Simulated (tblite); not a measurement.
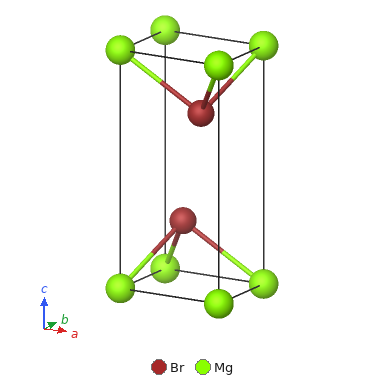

System: MgBr₂, space group P-3m1 (No. 164). The picture shows the conventional cell.

Input file:
```
import json
import numpy as np
from ase import Atoms
from tblite.ase import TBLite
from ase.units import GPa
from ase.eos import EquationOfState

atoms = Atoms(['Br', 'Br', 'Mg'],
    cell=[[3.8100000000, 0.0000000000, 0.0000000000],
     [-1.9050000000, 3.2995567884, 0.0000000000],
     [0.0000000000, 0.0000000000, 6.2600000000]],
    scaled_positions=[[0.6666666667, 0.3333333333, 0.7500000000],
     [0.3333333333, 0.6666666667, 0.2500000000],
     [0.0000000000, 0.0000000000, 0.0000000000]],
    pbc=True)
atoms = atoms.repeat((3, 3, 2))
calc = TBLite(method="GFN1-xTB", accuracy=1.0, electronic_temperature=580.2,
              max_iterations=150, charge=0, multiplicity=1, verbosity=0)
atoms.calc = calc
cell0, V, E = atoms.cell[:].copy(), [], []
for x in [0.94, 0.96, 0.98, 1.0, 1.02, 1.04, 1.06]:
    atoms.set_cell(cell0 * x ** (1 / 3), scale_atoms=True)
    V.append(atoms.get_volume() / len(atoms))
    E.append(atoms.get_potential_energy() / len(atoms))
    print(f"V {V[-1]:.4f} A^3/atom  E {E[-1]:.6f} eV/atom")
out = dict(V=V, E=E)
try:
    v0, e0, b = EquationOfState(V, E, eos="birchmurnaghan").fit()
    print(f"V0 {v0:.4f} A^3/atom  B0 {b / GPa:.1f} GPa")
except (ValueError, RuntimeError) as err:
    print("no fit:", err)
json.dump(out, open("results.json", "w"))
```

Launched with:
```bash
python run.py
```

How it was computed, with tblite 0.8.0: tight-binding or semiempirical theory, no spin polarisation; energies at scaled volumes of the given cell, shape and fractions fixed, counted from the fit's minimum, third-order Birch-Murnaghan fit. Level: GFN1-xTB.

```
         setting                                   value
          k mesh                                   1×1×1
     occupations                             Fermi–Dirac
  smearing width                                 0.05 eV
      potentials  the method's own minimal valence basis
program settings  supercell 3,3,2, atoms in supercell 54
```

Predict the energy against volume. The volume takes the values 24.66, 25.18, 25.71, 26.23, 26.76, 27.28, 27.81 Å³/atom.

A third-order Birch–Murnaghan fit gives V0 = 26.59 Å³/atom, B0 = 36.3 GPa and B′ = 5.3. The energy is 18.52 meV/atom at volume 24.66 Å³/atom and 5.78 meV/atom at 27.81 Å³/atom; the lowest computed point is at volume 26.76 Å³/atom (0.12 meV/atom).

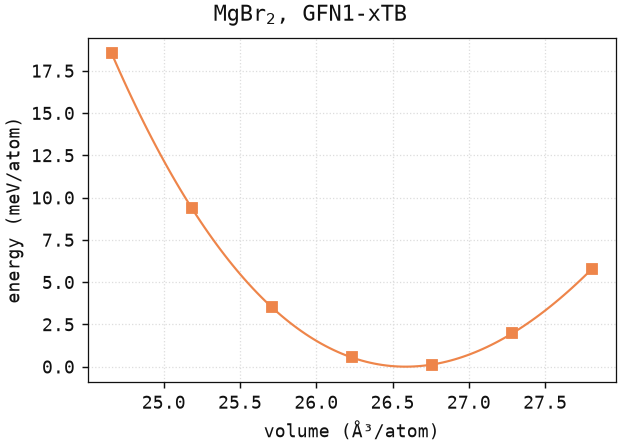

Keep in mind: gamma point supercell; shape and atomic fractions are frozen while scaling, which makes layered, chain and framework solids too stiff.

The tblite run behind this took 26 s of wall time on one thread of Arm Neoverse N1. The host was shared with other jobs.
